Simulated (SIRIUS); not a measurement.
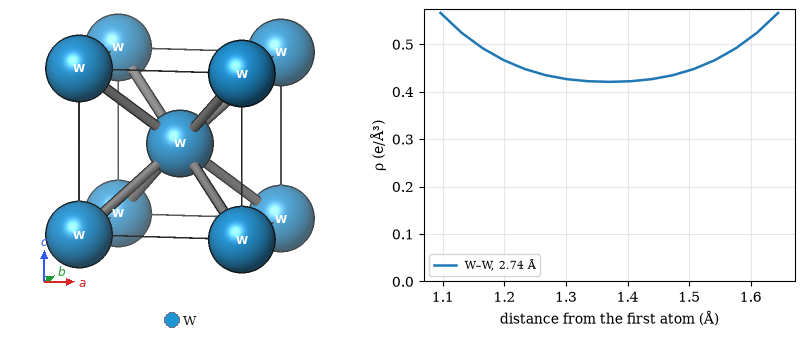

The picture shows: W. Electron density along straight lines between neighbouring atoms. The curves leave out the atomic cores. The structure is drawn too.

Space group Im-3m.

Level of theory: Kohn-Sham DFT of a periodic cell, PBEsol, all-electron FP-LAPW in SIRIUS 7.12.0.

The calculation treats all electrons.

What can be read from the curves?

Answer. W–W (2.74 Å): ρ is about 0.42 e/Å³ halfway.

Run time: a run of the PBEsol single point behind this needed 76 s on one thread of Intel Xeon at 2.5 GHz (Skylake/Cascade Lake). The host was shared, so the time is rough.
